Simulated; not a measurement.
# Electron bands of BaTiO₃

BaTiO₃ in the tetragonal space group P4mm, with a = 3.990 Å and c = 4.023 Å. The plot shows bands calculated with the PBE functional (a plane-wave cutoff of 420 eV and 6 × 6 × 6 k-points). Dots are the computed points. Zero is the top of the valence band.

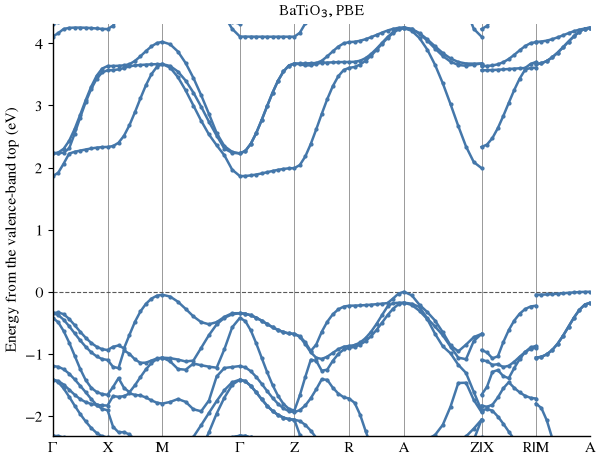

Along this path the valence-band top lies at A and the conduction-band bottom at Γ. That makes an indirect gap of 1.86 eV. Vertical transitions start at 2.21 eV, at Γ. PBE as a rule gives too small a gap, so the measured one is probably larger. Spin–orbit coupling isn't included.

```
point  highest filled (eV)  lowest empty (eV)  difference (eV)
    Γ                −0.35               1.86             2.21
    X                −0.94               2.33             3.27
    M                −0.05               3.67             3.71
    Z                −0.68               1.99             2.67
    R                −0.22               3.61             3.83
    A                 0.00               4.24             4.24
```

The run (SCF and bands, PBE, BaTiO3, 5 atoms, k-mesh 6×6×6, cutoff 420 eV) took 9.7 s on 1 × NVIDIA H100 80GB HBM3 (shared by up to 6 runs) with 3 threads of AMD EPYC 7R13 (Zen 3), shared host.
